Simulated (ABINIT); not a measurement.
# Quasiparticle gap of Al2O3 (R-3) in ABINIT, part 3 of 3

How does a plane-wave GW calculation on Al2O3 (R-3) run from the first input to the gap?

ABINIT 10.8.3; LDA and many-body steps on it, plane waves. Known limits of the many-body steps: not at the basis limit; coarse k mesh.

So far. Step 4 (Empty states on the mesh, 2×2×2 mesh, 179 bands): On this mesh the gap is 6.045 eV. Step 5 (Screening, 2×2×2 mesh, 163 bands, screening to 106.1 eV): Local fields lower ε∞ by 7 %. On a Γ-centred mesh this coarse the value itself is usually too large, while a short band sum pulls it down.

### 6. Self-energy, 2×2×2 mesh, 163 bands, screening to 106.1 eV

The self-energy is evaluated for the states that the input lists, and the levels follow from it, in one-shot runs by the linearised quasiparticle equation.

This step: G0W0 on LDA, plane waves, norm-conserving pseudopotentials.

run.abi

```
acell 3*1.0 Angstrom
rprim 
  2.398800013908 1.384947833785 4.462708699993
  -2.398800013908 1.384947833785 4.462708699993
  0.000000000000 -2.769895667501 4.462708700014
ntypat 2
znucl 13 8
natom 10
typat 1 1 1 1 2 2 2 2 2 2
xred 
  0.000000000000 0.000000000000 0.000000000000
  0.500000000000 0.500000000000 0.500000000000
  0.693198150000 0.693198150000 0.693198150000
  0.306801850000 0.306801850000 0.306801850000
  0.396037710000 0.107972520000 0.720361470000
  0.892027480000 0.279638530000 0.603962290000
  0.279638530000 0.603962290000 0.892027480000
  0.720361470000 0.396037710000 0.107972520000
  0.107972520000 0.720361470000 0.396037710000
  0.603962290000 0.892027480000 0.279638530000
pp_dirpath "pseudos"
pseudos "Al.upf, O.upf"
ecut 36
ngkpt 2 2 2
nshiftk 1
shiftk 0 0 0
kptopt 1
chksymbreak 0
istwfk *1
occopt 1
irdwfk 1
optdriver 4
nband 163
gwcalctyp 0
ecutsigx 36
symsigma 1
nkptgw 4
kptgw 
  0.0000000000 0.0000000000 0.0000000000
  0.5000000000 0.0000000000 0.0000000000
  0.5000000000 0.5000000000 0.0000000000
  0.5000000000 0.5000000000 0.5000000000
bdgw 
  7 28
  7 28
  7 28
  7 28
ecuteps 3.9
irdscr 1
ppmodel 1
indata_prefix "in"
outdata_prefix "out"
tmpdata_prefix "tmp"
```

The run is started by

```bash
$ OMP_NUM_THREADS=1 mpirun -n 8 abinit run.abi > log
```

Numbers of over 12 decimals in the logs are rounded to 6 here.

Output:

```text
.Version 10.8.3 of ABINIT. v10.8.2 released Aug 2026.

 Symmetries : space group R-3 (#148); Bravais hR (rhombohedral)
[... echo of the input left out ...]
== DATASET  1 ==================================================================
-   mpi_nproc: 8, omp_nthreads: 1 (-1 if OMP is not activated)

--- !DatasetInfo
iteration_state: {dtset: 1, }
dimensions: {natom: 10, nkpt: 4, mband: 163, nsppol: 1, nspinor: 1, nspden: 1, mpw: 6226, }
cutoff_energies: {ecut:  36.0, pawecutdg:  -1.0, }
electrons: {nelect:   4.80000000E+01, charge:   0.00000000E+00, occopt:   1.00000000E+00, tsmear:   1.00000000E-02, }

 SIGMA: Calculation of the GW corrections

 Based on a program developped by R.W. Godby, V. Olevano, G. Onida, and L. Reining.
 Incorporated in ABINIT by V. Olevano, G.-M. Rignanese, and M. Torrent.
.Using double precision arithmetic ; gwpc =  8

[... cell and pseudopotentials left out ...]
--------------------------------------------------------------------------------

 ==== K-mesh for the wavefunctions ====
 Number of points in the irreducible wedge :     4
[... list of points left out ...]
 Together with  6 symmetry operations and time-reversal symmetry
 yields     8 points in the full Brillouin Zone.

 ==== Q-mesh for screening function ====
 Number of points in the irreducible wedge :     4
[... list of points left out ...]
 Together with  6 symmetry operations and time-reversal symmetry
 yields     8 points in the full Brillouin Zone.

 vcoul_init : cutoff-mode = AUXILIARY_FUNCTION
 q-points for optical limit:   1
     1)      0.000010    0.000020    0.000030
 setmesh: FFT mesh size selected  =    54x   54x   54
          total number of points  =       157464

 Number of electrons calculated from density =   48.0000; Expected =   48.0000
 average of density, n =  0.079959
 r_s =    1.4400
 omega_plasma =   27.2765 [eV]

 === KS Band Gaps ===
  >>>> For spin  1
   Minimum direct gap =   6.0449 [eV], located at k-point      :   0.0000  0.0000  0.0000
   Fundamental gap    =   6.0449 [eV], Top of valence bands at :   0.0000  0.0000  0.0000
                                       Bottom of conduction at :   0.0000  0.0000  0.0000
 SIGMA fundamental parameters:
 PLASMON POLE MODEL  1
 number of plane-waves for SigmaX                 6209
 number of plane-waves for SigmaC and W            211
 number of plane-waves for wavefunctions          6209
 number of bands                                   163
 number of independent spin polarizations            1
 number of spinorial components                      1
 number of k-points in IBZ                           4
 number of q-points in IBZ                           4
 number of symmetry operations                       6
 number of k-points in BZ                            8
 number of q-points in BZ                            8
 number of frequencies for dSigma/dE                 9
 frequency step for dSigma/dE [eV]                0.25
 number of omega for Sigma on real axis              0
 max omega for Sigma on real axis  [eV]           0.00
 zcut for avoiding poles [eV]                     0.10

 EPSILON^-1 parameters (SCR file):
 dimension of the eps^-1 matrix on file            211
 dimension of the eps^-1 matrix used               211
 number of plane-waves for wavefunctions          6209
 number of bands                                   163
 number of q-points in IBZ                           4
 number of frequencies                               2
 number of real frequencies                          1
 number of imag frequencies                          1

 matrix elements of self-energy operator (all in [eV])

 Perturbative Calculation

--- !SelfEnergy_ee
iteration_state: {dtset: 1, }
kpoint     : [   0.000,    0.000,    0.000, ]
spin       : 1
KS_gap     :    6.045
QP_gap     :    8.380
Delta_QP_KS:    2.335
data: !SigmaeeData |
     Band     E0 <VxcDFT>   SigX SigC(E0)      Z dSigC/dE  Sig(E)    E-E0       E
        7  -1.901 -15.590 -21.900   4.454   0.804  -0.244 -17.082  -1.492  -3.392
        8  -0.778 -16.202 -22.257   4.315   0.810  -0.235 -17.610  -1.409  -2.187
        9  -0.360 -16.328 -22.338   4.294   0.812  -0.232 -17.721  -1.393  -1.753
       10  -0.360 -16.328 -22.338   4.294   0.812  -0.232 -17.721  -1.393  -1.753
       11  -0.066 -15.909 -22.005   4.378   0.809  -0.236 -17.299  -1.390  -1.456
       12   0.266 -16.552 -22.562   4.353   0.811  -0.232 -17.897  -1.344  -1.079
       13   0.266 -16.552 -22.562   4.353   0.811  -0.232 -17.897  -1.344  -1.079
       14   1.666 -17.129 -22.705   4.060   0.819  -0.221 -18.371  -1.242   0.425
       15   1.942 -17.148 -22.732   4.085   0.820  -0.220 -18.377  -1.229   0.713
       16   3.371 -19.389 -24.606   4.108   0.821  -0.218 -20.300  -0.912   2.459
[...]
--- !SelfEnergy_ee
iteration_state: {dtset: 1, }
kpoint     : [   0.500,    0.000,    0.000, ]
spin       : 1
KS_gap     :    9.213
QP_gap     :   11.886
Delta_QP_KS:    2.673
data: !SigmaeeData |
     Band     E0 <VxcDFT>   SigX SigC(E0)      Z dSigC/dE  Sig(E)    E-E0       E
[...]
--- !SelfEnergy_ee
iteration_state: {dtset: 1, }
kpoint     : [   0.500,    0.500,    0.000, ]
spin       : 1
KS_gap     :    9.572
QP_gap     :   12.258
Delta_QP_KS:    2.686
data: !SigmaeeData |
     Band     E0 <VxcDFT>   SigX SigC(E0)      Z dSigC/dE  Sig(E)    E-E0       E
[...]
--- !SelfEnergy_ee
iteration_state: {dtset: 1, }
kpoint     : [   0.500,    0.500,    0.500, ]
spin       : 1
KS_gap     :    8.273
QP_gap     :   10.877
Delta_QP_KS:    2.604
data: !SigmaeeData |
     Band     E0 <VxcDFT>   SigX SigC(E0)      Z dSigC/dE  Sig(E)    E-E0       E
[...]
24   4.705 -19.930 -25.039   4.139   0.821  -0.219 -20.726  -0.796   3.909
       25  12.978 -13.873  -8.112  -3.646   0.855  -0.170 -12.064   1.808  14.786
       26  13.015 -12.795  -7.360  -3.459   0.858  -0.165 -11.098   1.696  14.711
       27  15.110 -12.091  -6.008  -3.812   0.860  -0.163 -10.138   1.952  17.063
       28  16.076 -11.955  -5.964  -3.722   0.857  -0.167 -10.011   1.944  18.020

 New Fermi energy :        3.000419E-01 Ha ,    8.164556E+00 eV

 === QP Band Gaps ===
  >>>> For spin  1
   Minimum direct gap =   8.3801 [eV], located at k-point      :   0.0000  0.0000  0.0000
   Fundamental gap    =   8.3801 [eV], Top of valence bands at :   0.0000  0.0000  0.0000
                                       Bottom of conduction at :   0.0000  0.0000  0.0000

== END DATASET(S) ==============================================================
================================================================================

 -outvars: echo values of variables after computation  --------
           etotal      0.0000000000E+00
            nband         163
             nkpt           4
          spgroup         148
 [... the other variables as echoed above ...]

 Calculation completed.
```

Wall time 29 s (8 MPI ranks of Arm Neoverse V2, shared host); peak memory 2.4 GiB; 3.9 min of CPU time.

This step gave:

```
G0W0 gap on the mesh                         : 8.38 eV
starting gap on the mesh                     : 6.045 eV
k of the valence top                         : 0, 0, 0
k of the conduction bottom                   : 0, 0, 0
Z at the valence top                         : 0.821
Z at the conduction bottom                   : 0.859
least direct G0W0 gap on the computed points : 8.38 eV
```

The gap on the mesh goes from 6.04 eV to 8.38 eV, a correction of +2.34 eV.

Limits: finite bands, cutoff and mesh; coarse k mesh. v1 is the top filled band, c1 the lowest empty one. Levels before and after the correction, in eV, zero at the valence-band top of each column:

```tsv
	conduction bottom	valence top
Kohn-Sham	6.04	0.00
G0W0	8.38	0.00
```

```tsv
	level	energy (eV)
Kohn-Sham	Γ v4	-0.753
Kohn-Sham	Γ v3	-0.030
Kohn-Sham	Γ v2-v1	0.000
Kohn-Sham	Γ c1	6.045
Kohn-Sham	Γ c2	8.892
Kohn-Sham	Γ c3	10.673
Kohn-Sham	Γ c4	11.541
G0W0	Γ v4	-0.855
G0W0	Γ v3	-0.036
G0W0	Γ v2-v1	0.000
G0W0	Γ c1	8.380
G0W0	Γ c2	11.409
G0W0	Γ c3	13.454
G0W0	Γ c4	14.257
```

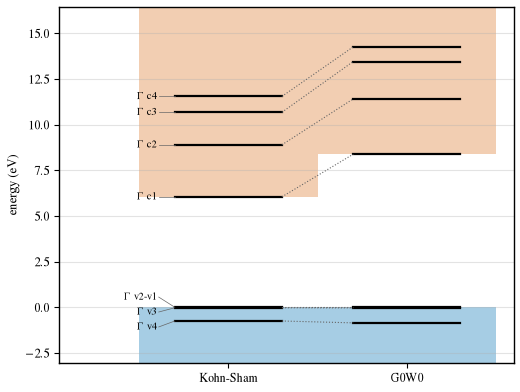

Levels before and after the correction. Shaded: valence and conduction bands.

### 7. Where the time went

Times are wall times on the hardware named with each run, good to a factor of about two.

```tsv
step	time	share	memory (GiB)
ground state	53 s	31 %	0.86
bands along the symmetry lines	25 s	15 %	0.68
empty states on the mesh	36 s	21 %	0.42
screening	25 s	15 %	2.1
self-energy	29 s	18 %	2.4
```

### 8. What came out

| Quantity | Value |
| --- | --- |
| LDA gap | 6.02 eV, indirect (only 22 meV under the direct gap) |
| G0W0 gap on the mesh | 8.38 eV |
| G0W0 gap over the zone (rigid shift) | 8.36 eV |
| GW settings | 2×2×2 mesh, 163 bands, screening to 106.1 eV, Godby-Needs plasmon pole |
| known limits | not at the basis limit; coarse k mesh |

G0W0 moves the gap on the mesh from 6.04 eV to 8.38 eV (+2.34 eV), with Z of 0.82 and 0.86 at the edges. The mesh misses the band edges by 0.02 eV in all; a rigid shift gives 8.36 eV for the zone. Local fields lower the RPA ε∞ on this mesh from 3.29 to 3.06; a Γ-centred mesh this coarse tends to raise both, most where the direct gap is narrow, while a short band sum lowers them. Bands and cutoff are finite, so the gap is not at the basis limit. The miss can reach some tenths of an eV and take either sign; the mesh is an error of its own. The 2×2×2 mesh is coarse for this cell, which bears on the long-range parts of exchange and screening.

[Paths, hosts, dates, memory and timing lines, banners, echoed tables and standing remarks are left out of the program output.]

[Logs are printed without paths, hosts, clocks, repeated set-up lines and the standing remarks that a program may print on its own settings, such as how far it seeks lower states.]

[Runs of the session that timed out or met a known fault of the program may be left out.]

[Hosts, paths, dates, database ids (printed as entryN), source tags and the programs' standing remarks are cut or masked in the printed files.]

[G0W0 gaps are taken among the corrected bands and points alone; a level outside them can change the order at an edge.]

[Where the unnamed code stands beside ABINIT at settings called matched, ABINIT's density can come from a denser mesh and the files from another edition; pairs whose starting gaps differed by over 0.03 eV were left out, so agreement reads better than it is.]
